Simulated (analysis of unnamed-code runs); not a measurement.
# A hopping polaron: hole on C in MgAl₂C₂

In MgAl₂C₂ (P3̄m1) one electron was removed, and the hole traps itself on a C atom with the lattice distorted round it. The picture follows the energy (PBEsol+U, 90 atoms) while all atoms move in a straight line from the structure with the hole on one atom to that with it on another, 3.3 Å away, keeping the lowest state found at each point.

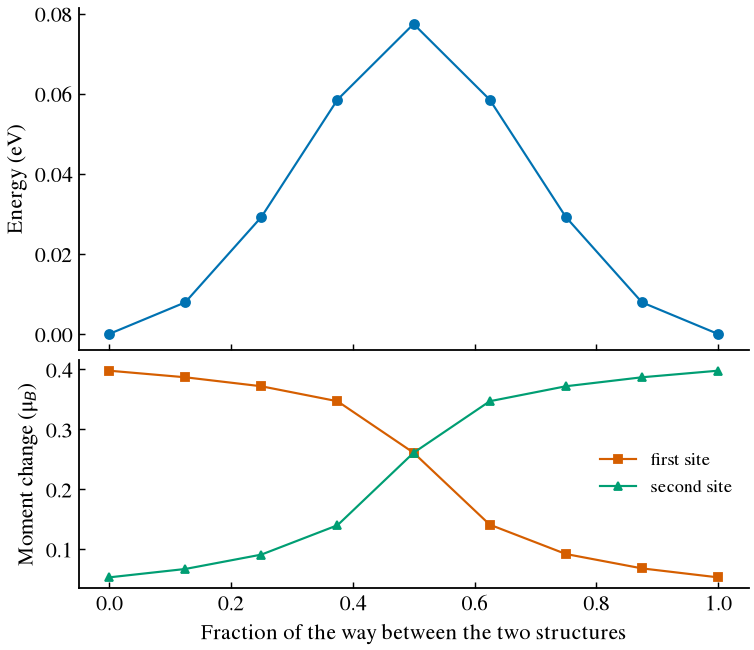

The energy rises to 0.08 eV halfway, and both ends are alike. At the start the hole sits on the first C atom, whose moment differs from that in the host by 0.40 μB; at the end it sits on the second. At the top both atoms share it (0.26 and 0.26 μB). The straight line between the structures isn't the lowest path, and only a few of its points were run, so this is a rough figure for the barrier. Both the trapping and the barrier depend on the U that was chosen. The host's structure is taken as given; whether MgAl₂C₂ has it at room conditions isn't tested.

Values given without a source come from calculations.

Wall times in the study that this comes from, which may hold more runs than are used here (MgAl2C2, 90 atoms, k-mesh 1×1×1, cutoff 420 eV), all on 4 threads of Intel Xeon Platinum 8259CL at 2.50GHz (Skylake/Cascade Lake), shared host:

| run | level | charge | runs | wall time |
| --- | --- | --- | --- | --- |
| relaxation of atoms | PBEsol+U | 0 | 1 | 26 s |
| relaxation of atoms | PBEsol+U, spin-polarised | +1 | 2 | 95 to 98 s each |
| SCF, from a saved state | PBEsol+U, spin-polarised | +1 | 10 | 24 to 40 s each |
| SCF | PBEsol+U, spin-polarised | +1 | 1 | 27 s |

Each time is that of one step. Some steps read the files of earlier runs, which need not all be listed here.
